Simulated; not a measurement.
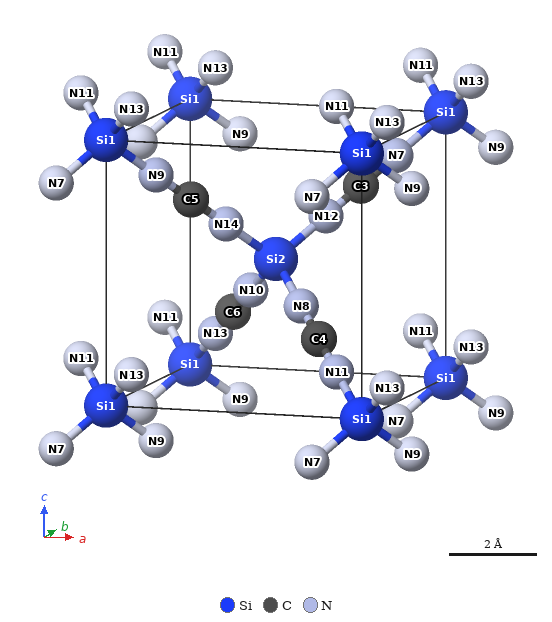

Figure 1. The starting structure (ball-and-stick view of the cell of the calculation, seen slightly off an axis; neighbours outside the cell are drawn fainter; atoms are numbered from 1 in the order of the input). Near neighbours in the crystal (not all of them lie inside the picture): Si has 4 N at 1.58 Å; C has 2 N at 1.10 Å; N has 1 C at 1.10 Å and 1 Si at 1.58 Å.

## SiC2N4: geometry relaxation (part 1 of 2)

The run: geometry relaxation of SiC2N4 (Pn-3m, 14 atoms in the cell). Method and program: DFT, r2SCAN, plane-wave PAW, default files, scalar-relativistic, no spin polarisation.

The structure derives from an entry of the Crystallography Open Database. It belongs to a series of runs on one base structure; here: functional r2SCAN, ions relaxed at fixed cell. Figures and captions count atoms from 1; the log counts them from 0 in places.

### Input file
```yaml
crystal:
  lattice:
    - [6.1885, 0.0, 0.0]
    - [0.0, 6.1885, 0.0]
    - [0.0, 0.0, 6.1885]
  atoms:
    - { symbol: Si, position: [0.0, 0.0, 0.0] }
    - { symbol: Si, position: [0.5, 0.5, 0.5] }
    - { symbol: C, position: [0.75, 0.75, 0.75] }
    - { symbol: C, position: [0.75, 0.25, 0.25] }
    - { symbol: C, position: [0.25, 0.25, 0.75] }
    - { symbol: C, position: [0.25, 0.75, 0.25] }
    - { symbol: "N", position: [0.853, 0.853, 0.853] }
    - { symbol: "N", position: [0.647, 0.353, 0.353] }
    - { symbol: "N", position: [0.147, 0.147, 0.853] }
    - { symbol: "N", position: [0.353, 0.647, 0.353] }
    - { symbol: "N", position: [0.853, 0.147, 0.147] }
    - { symbol: "N", position: [0.647, 0.647, 0.647] }
    - { symbol: "N", position: [0.147, 0.853, 0.147] }
    - { symbol: "N", position: [0.353, 0.353, 0.647] }
kpoints:
  mp_grid: { grid: [5, 5, 5] }
scf:
  occupations: { method: fermi_dirac, width: 0.01 }
hamiltonian:
  xc: r2scan
  pseudopotentials: { kind: paw }
output:
  forces: true
  stress: true
  populations: true
  efg:
    quadrupole_moments_barn: { "N": 0.02044 }
    contact_densities: true
relax:
  f_tol: 0.02
  max_steps: 60
```

Run as:
```bash
dft run input.yaml --threads 4 --pin off --max-ram 8192MiB --backend cpu --events-out ev --progress --plain --runs-dir out
```

### What the program printed
```
Warning: output.stress: scf.convergence.dr2_threshold = 1e-7 eV (the SCF's general default) is looser than the 1.4e-9 eV advised for a printed stress (1e-10 eV for each atom of the cell: 14). What an SCF threshold leaves in a stress goes as its square root, and in the free energy as the threshold itself, and one threshold admits the most on a small cell: of the crystals measured, under no hybrid functional and no lock of the moments, on runs that ended without the residual-converged pass, on stresses that held no estimate of that error, the worst erred by over 100 MPa in a component at 1e-7 eV an atom and by under 5 at 1e-10. Every solve of this run answers to scf.convergence.dr2_threshold, and the tensor of one is reported: a single SCF on the reported geometry and on this run's grids (its basis.xc_grid and basis.ecutrho_ratio typed), with scf.convergence.dr2_threshold at 1.4e-9 eV or tighter, prints it and tightens no other solve. Else set scf.convergence.dr2_threshold to 1.4e-9 eV or tighter. The threshold is an SCF's pass mark: one that does not reach it within its budget of iterations ends unconverged, or closes short of it on a stop that the run arms, and scf.convergence.dr2_threshold's page says what that costs each kind of run
Engine: dft, aarch64-unknown-linux-gnu
Pseudopotentials: kind: paw
Pseudopotential: Si, paw, valence charge 4, recommended cutoff 500 eV (meta_gga), Si.paw
Pseudopotential: C, paw, valence charge 4, recommended cutoff 500 eV (meta_gga), C.paw
Pseudopotential: N, paw, valence charge 5, recommended cutoff 500 eV (meta_gga), N.paw
Functional definition: r2SCAN
  parameter k0 = 0.174
  parameter k1 = 0.065
  parameter a1 = 4.9479
  exchange = r2scan_x(k0 = k0, k1 = k1, a1 = a1)
  correlation = r2scan_c
Crystal: 14 atoms, lattice volume = 237.004 Å³
Basis set: ecut = 500 eV, 6031 PW (Γ), exchange–correlation on 192×192×192 points (64 copies of the dense FFT grid, shifted against one another)
Bands: 46, of which v1, the nominal top of the filled ones, is band 32 counted from 1 (31 counted from 0)
Symmetry: 48 space group operations
Space group: Pn-3m (ITA 224), of the structure as read, at distance tolerance 6.2e-5 Å
k-points: 10 of 125
Non-local potential: Si, projectors of the file, l = 0: 2, l = 1: 2, l = 2: 2
Non-local potential: C, projectors of the file, l = 0: 2, l = 1: 2, l = 2: 1
Non-local potential: N, projectors of the file, l = 0: 2, l = 1: 2, l = 2: 1
PAW form: soft (Blöchl's): semilocal exchange-correlation on the pseudo side does not see the compensation charge
PAW frozen core: Si, regenerated for the run's functional (the file was generated under x = pbe(κ = 0.804, μ = 0.2195149727645171), c = pbe(β = 0.06672455060314922))
PAW frozen core: C, regenerated for the run's functional (the file was generated under x = pbe(κ = 0.804, μ = 0.2195149727645171), c = pbe(β = 0.06672455060314922))
PAW frozen core: N, regenerated for the run's functional (the file was generated under x = pbe(κ = 0.804, μ = 0.2195149727645171), c = pbe(β = 0.06672455060314922))
PAW one-centre angular grid: Si, 302 points (default); XC on 160 Gauss nodes
PAW one-centre angular grid: C, 302 points (default); XC on 239 of its mesh's 2573 points in the sphere
PAW one-centre angular grid: N, 302 points (default); XC on 160 Gauss nodes
Initial density: superposition of atomic densities (neutral atoms: chi_scale 0, normalization atom), corrected by the library's trained network
Initial wavefunctions: pseudopotential atomic-orbital guess
Functional: x = r2scan, c = r2scan; τ floored in thin density (d = 2e-4 eV/Å³)
SCF iter   1: F=—  HF=-5359.585757 eV  |F-HF|=—  |Δ(HF+E_count)|=         —  Δρ=8.30e-3  dr2=1.24e-1  dr2_τ=4.61e0  ethr=1.77e-3  ⟨swp⟩=8.3  Hψ=2540  notcnv=0  defer=19
preconditioner: auto → Resta (q_TF=auto, 2.193 Å⁻¹)  ε∞=2.4  [insulator: Δε(μ)=4.675 eV  Ē_g=16.589 eV  σ=0.010 eV  W_gap=1.00  n_scr=32 (ndim 8)  ℏωp=19.3 eV  f_vac=0.358  D(μ)=0.00/eV (n_scr^D=0)  ε∞_Penn≈2.4]
SCF iter   2: F=—  HF=-5359.798750 eV  |F-HF|=—  |Δ(HF+E_count)|=   2.13e-1  Δρ=3.80e-3  dr2=1.36e-2  dr2_τ=4.37e-3  ethr=1.94e-4  ⟨swp⟩=3.0  Hψ=973  notcnv=0  defer=71
SCF iter   3: F=—  HF=-5359.800488 eV  |F-HF|=—  |Δ(HF+E_count)|=   1.74e-3  Δρ=1.29e-3  dr2=1.64e-3  dr2_τ=3.30e-4  ethr=2.12e-5  ⟨swp⟩=3.2  Hψ=730  notcnv=0  defer=71
SCF iter   4: F=—  HF=-5359.801173 eV  |F-HF|=—  |Δ(HF+E_count)|=   6.85e-4  Δρ=1.34e-4  dr2=2.66e-5  dr2_τ=5.12e-6  ethr=2.56e-6  ⟨swp⟩=2.0  Hψ=698  notcnv=0  defer=71
iter 5 did not close the SCF: its close was put off for the readings that it lacked (scf_convergence_deferred on its scf_iter line)
SCF iter   5: F=-5359.801222 eV  HF=-5359.801216 eV  |F-HF|=5.99e-6  |Δ(HF+E_count)|=   4.27e-5  Δρ=3.72e-5  dr2=2.54e-6  dr2_τ=2.94e-7  ethr=4.15e-8  ⟨swp⟩=2.0  Hψ=689  notcnv=0  defer=71
SCF iter   6: F=-5359.801223 eV  HF=-5359.801222 eV  |F-HF|=2.30e-7  |Δ(HF+E_count)|=   6.50e-6  Δρ=7.83e-6  dr2=9.20e-8  dr2_τ=6.84e-9  ethr=3.97e-9  ⟨swp⟩=2.1  Hψ=1526  notcnv=0
SCF 1 converged in 6 iterations: F = -5359.801223 eV  dr2 = 9.20e-8
  greatest PAW one-centre occupation: 0.883 electrons in one spin orbital (limit 2), on the C atom at site 5 (counted from 0), in its partial waves of l = 1
relax step   1: F+E_penalty+E_count = -5359.80122260 eV  Δ(F+E_penalty+E_count) = +0.000e0 eV  max|allowed force component| = 4.905e0 eV/Å  Δτ_max = 0.0000 Å  (6 SCF iters, dr2 threshold 1.00e-5 eV, accepted)
Initial density: handed on by an earlier stage of this run
Initial wavefunctions: those handed on with the density
iter 1 solved again at ethr=1.31e-3 eV; its pass at ethr=3.10e-3 eV (dr2=8.41e-1 eV) is discarded
SCF iter   1: F=—  HF=-5361.281006 eV  |F-HF|=—  |Δ(HF+E_count)|=         —  Δρ=1.63e-2  dr2=8.48e-1  dr2_τ=5.84e-1  ethr=1.31e-3  ⟨swp⟩=1.0  Hψ=1781  notcnv=0  defer=78
preconditioner: auto → Resta (q_TF=auto, 2.193 Å⁻¹)  ε∞=2.4  [insulator: Δε(μ)=4.538 eV  Ē_g=16.203 eV  σ=0.010 eV  W_gap=1.00  n_scr=32 (ndim 8)  ℏωp=19.3 eV  f_vac=0.365  D(μ)=0.00/eV (n_scr^D=0)  ε∞_Penn≈2.4]
SCF iter   2: F=—  HF=-5361.060402 eV  |F-HF|=—  |Δ(HF+E_count)|=   2.21e-1  Δρ=5.07e-3  dr2=3.53e-2  dr2_τ=1.31e-2  ethr=1.31e-3  ⟨swp⟩=3.0  Hψ=733  notcnv=0  defer=78
SCF iter   3: F=—  HF=-5361.054186 eV  |F-HF|=—  |Δ(HF+E_count)|=   6.22e-3  Δρ=1.49e-3  dr2=2.21e-3  dr2_τ=1.00e-3  ethr=5.51e-5  ⟨swp⟩=3.0  Hψ=941  notcnv=0  defer=77
SCF iter   4: F=—  HF=-5361.054403 eV  |F-HF|=—  |Δ(HF+E_count)|=   2.18e-4  Δρ=4.68e-4  dr2=3.24e-4  dr2_τ=4.32e-5  ethr=3.45e-6  ⟨swp⟩=2.5  Hψ=732  notcnv=0  defer=77
SCF iter   5: F=-5361.054491 eV  HF=-5361.054479 eV  |F-HF|=1.24e-5  |Δ(HF+E_count)|=   7.54e-5  Δρ=5.72e-5  dr2=1.07e-5  dr2_τ=6.10e-7  ethr=1.56e-7  ⟨swp⟩=2.7  Hψ=1571  notcnv=0
SCF 2 converged in 5 iterations: F = -5361.054491 eV  dr2 = 1.07e-5
  greatest PAW one-centre occupation: 0.840 electrons in one spin orbital (limit 2), on the N atom at site 13 (counted from 0), in its partial waves of l = 0
relax step   2: F+E_penalty+E_count = -5361.05449116 eV  Δ(F+E_penalty+E_count) = -1.253e0 eV  max|allowed force component| = 1.130e-1 eV/Å  Δτ_max = 0.0367 Å  (5 SCF iters, dr2 threshold 1.00e-4 eV, accepted)
SCF iter   1: F=—  HF=-5361.055377 eV  |F-HF|=—  |Δ(HF+E_count)|=         —  Δρ=3.69e-4  dr2=4.06e-4  dr2_τ=3.04e-4  ethr=7.37e-6  ⟨swp⟩=5.6  Hψ=1063  notcnv=0  defer=77
preconditioner: auto → Resta (q_TF=auto, 2.193 Å⁻¹)  ε∞=2.4  [insulator: Δε(μ)=4.639 eV  Ē_g=16.268 eV  σ=0.010 eV  W_gap=1.00  n_scr=32 (ndim 8)  ℏωp=19.3 eV  f_vac=0.361  D(μ)=0.00/eV (n_scr^D=0)  ε∞_Penn≈2.4]
SCF iter   2: F=—  HF=-5361.055217 eV  |F-HF|=—  |Δ(HF+E_count)|=   1.60e-4  Δρ=1.16e-4  dr2=2.43e-5  dr2_τ=5.83e-6  ethr=6.35e-7  ⟨swp⟩=3.0  Hψ=924  notcnv=0  defer=77
SCF iter   3: F=—  HF=-5361.055217 eV  |F-HF|=—  |Δ(HF+E_count)|=   1.51e-7  Δρ=4.00e-5  dr2=3.47e-6  dr2_τ=5.38e-7  ethr=3.80e-8  ⟨swp⟩=2.1  Hψ=688  notcnv=0  defer=77
SCF iter   4: F=-5361.055220 eV  HF=-5361.055220 eV  |F-HF|=6.11e-7  |Δ(HF+E_count)|=   2.57e-6  Δρ=1.13e-5  dr2=5.73e-7  dr2_τ=4.66e-8  ethr=1.25e-9  ⟨swp⟩=4.1  Hψ=1461  notcnv=0
SCF 3 converged in 4 iterations: F = -5361.055220 eV  dr2 = 5.73e-7
relax step   3: F+E_penalty+E_count = -5361.05522028 eV  Δ(F+E_penalty+E_count) = -7.291e-4 eV  max|allowed force component| = 6.891e-3 eV/Å  Δτ_max = 0.0009 Å  (4 SCF iters, dr2 threshold 7.98e-7 eV, accepted)
iter 1 solved again at ethr=8.95e-10 eV; its pass at ethr=3.10e-3 eV (dr2=5.73e-7 eV) is discarded
SCF iter   1: F=—  HF=-5361.055220 eV  |F-HF|=—  |Δ(HF+E_count)|=         —  Δρ=1.13e-5  dr2=5.73e-7  dr2_τ=4.68e-8  ethr=8.95e-10  ⟨swp⟩=1.0  Hψ=1199  notcnv=0  defer=77
preconditioner: auto → Resta (q_TF=auto, 2.193 Å⁻¹)  ε∞=2.4  [insulator: Δε(μ)=4.640 eV  Ē_g=16.269 eV  σ=0.010 eV  W_gap=1.00  n_scr=32 (ndim 8)  ℏωp=19.3 eV  f_vac=0.360  D(μ)=0.00/eV (n_scr^D=0)  ε∞_Penn≈2.4]
SCF iter   2: F=—  HF=-5361.055220 eV  |F-HF|=—  |Δ(HF+E_count)|=   3.70e-7  Δρ=7.44e-6  dr2=2.18e-7  dr2_τ=7.74e-9  ethr=8.95e-10  ⟨swp⟩=2.5  Hψ=568  notcnv=0  defer=77
SCF iter   3: F=-5361.055220 eV  HF=-5361.055220 eV  |F-HF|=7.89e-9  |Δ(HF+E_count)|=   3.48e-7  Δρ=4.10e-6  dr2=5.03e-8  dr2_τ=9.71e-9  ethr=1.56e-10  ⟨swp⟩=4.7  Hψ=1471  notcnv=0
SCF 4 converged in 3 iterations: F = -5361.055220 eV  dr2 = 5.03e-8
relax step   4: F+E_penalty+E_count = -5361.05522038 eV  Δ(F+E_penalty+E_count) = -9.928e-8 eV  max|allowed force component| = 7.022e-3 eV/Å  Δτ_max = 0.0000 Å  (3 SCF iters, accepted)
NSCF: frozen V_eff on 10 k-points
the band table was solved once a step of the walk had ended and its energy, with any forces and stress, was formed, with the checks that follow a solve (2672 applications of the Hamiltonian). They found nothing against the state; the energy, forces and stress were not computed again (output.eigenvalues in the input reference)
iter 1 solved again at ethr=7.84e-11 eV; its pass at ethr=3.10e-3 eV (dr2=5.02e-8 eV) is discarded
SCF iter   1: F=—  HF=-5361.055220 eV  |F-HF|=—  |Δ(HF+E_count)|=         —  Δρ=4.11e-6  dr2=5.03e-8  dr2_τ=9.71e-9  ethr=7.84e-11  ⟨swp⟩=1.0  Hψ=1316  notcnv=0
preconditioner: auto → Resta (q_TF=auto, 2.193 Å⁻¹)  ε∞=2.4  [insulator: Δε(μ)=4.639 eV  Ē_g=16.264 eV  σ=0.010 eV  W_gap=1.00  n_scr=32 (ndim 8)  ℏωp=19.3 eV  f_vac=0.360  D(μ)=0.00/eV (n_scr^D=0)  ε∞_Penn≈2.4]
SCF iter   2: F=-5361.055220 eV  HF=-5361.055220 eV  |F-HF|=1.24e-8  |Δ(HF+E_count)|=   2.17e-9  Δρ=1.17e-6  dr2=5.52e-9  dr2_τ=1.64e-9  ethr=7.84e-11  ⟨swp⟩=4.0  Hψ=1363  notcnv=0
SCF 5 converged in 2 iterations: F = -5361.055220 eV  dr2 = 5.52e-9
```

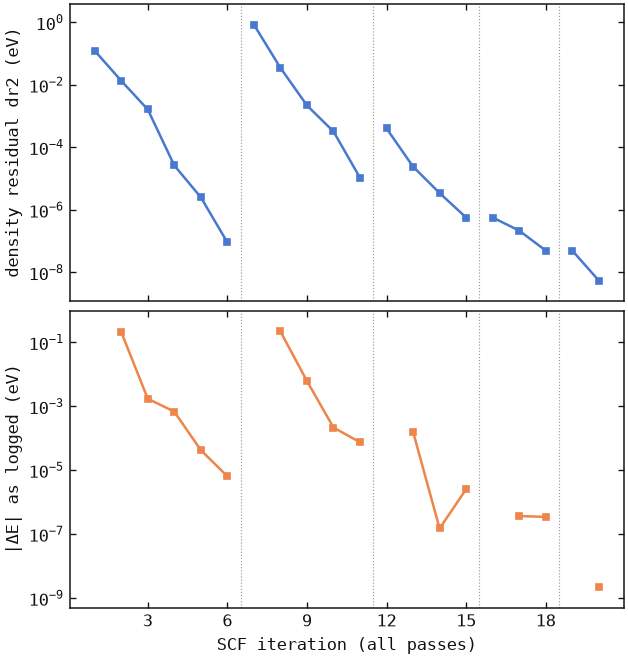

Figure 2. Convergence of the self-consistent field: density residual dr2 and size of the energy change against the SCF iteration. Dotted lines part the SCF passes that the log prints in full.

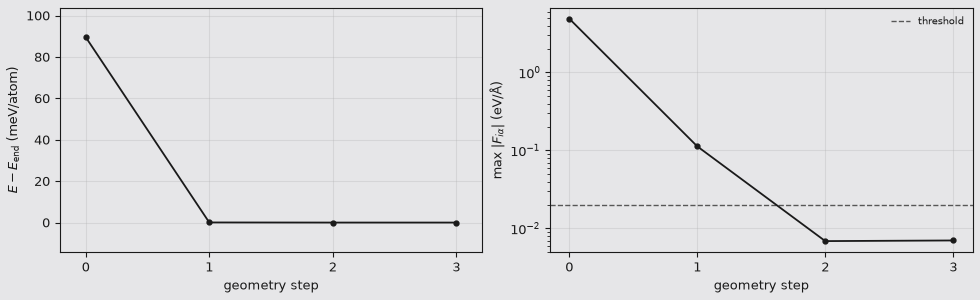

Figure 3. Progress of the relaxation, step by step (the first geometry is step 0 here and step 1 in the log).

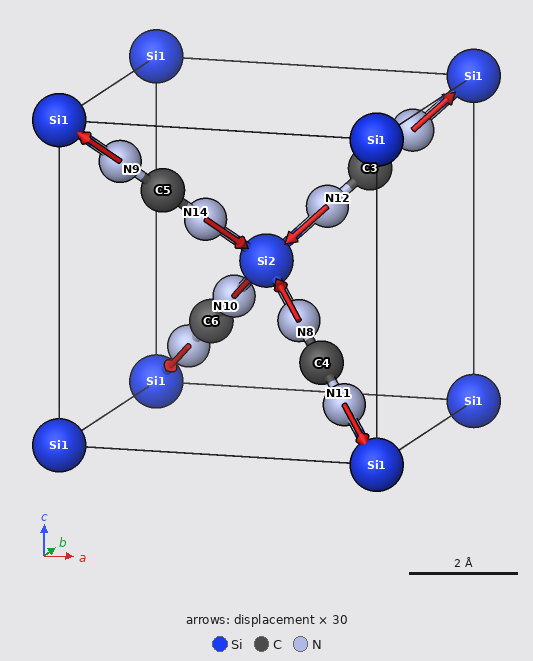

Figure 4. The starting structure with the displacements as red arrows, magnified 30 times (ball-and-stick view of the cell of the calculation, seen slightly off an axis). After 3 geometry steps the energy has fallen by 89.6 meV per atom. Largest force component: 4.9 eV/Å at the start, 0.007 eV/Å at the end. The largest moves, 0.038 Å, are those of 8 atoms (N7, N8, N9, N10 and others). C and Si stay in place. The cell doesn't change. Among the contacts that change: C3–N12 1.104 → 1.142 Å, Si1–N11 1.576 → 1.538 Å. The space group stays Pn-3m (No. 224). (Atoms are counted from 1 in the order of the input.)

```
NSCF: frozen V_eff on 10 k-points
the band table was solved once a step of the walk had ended and its energy, with any forces and stress, was formed, with the checks that follow a solve (1996 applications of the Hamiltonian). They found nothing against the state; the energy, forces and stress were not computed again (output.eigenvalues in the input reference)
SCF converged after 2 iterations
Free energy (F): -5361.055220 eV
Harris-Foulkes:  -5361.055220 eV  (|F-HF|=1.24e-8)
Internal energy: -5361.055220 eV  (E = F + TS)
E sigma→0 (E₀):  -5361.055220 eV
Fermi energy:    2.708479 eV
```

Time and hardware: the run behind this (14 atoms in its input) took 34 s of wall time on 4 threads of Arm Neoverse N1, with a peak memory of 1.1 GiB. The host was shared with other jobs. The program was a development build.
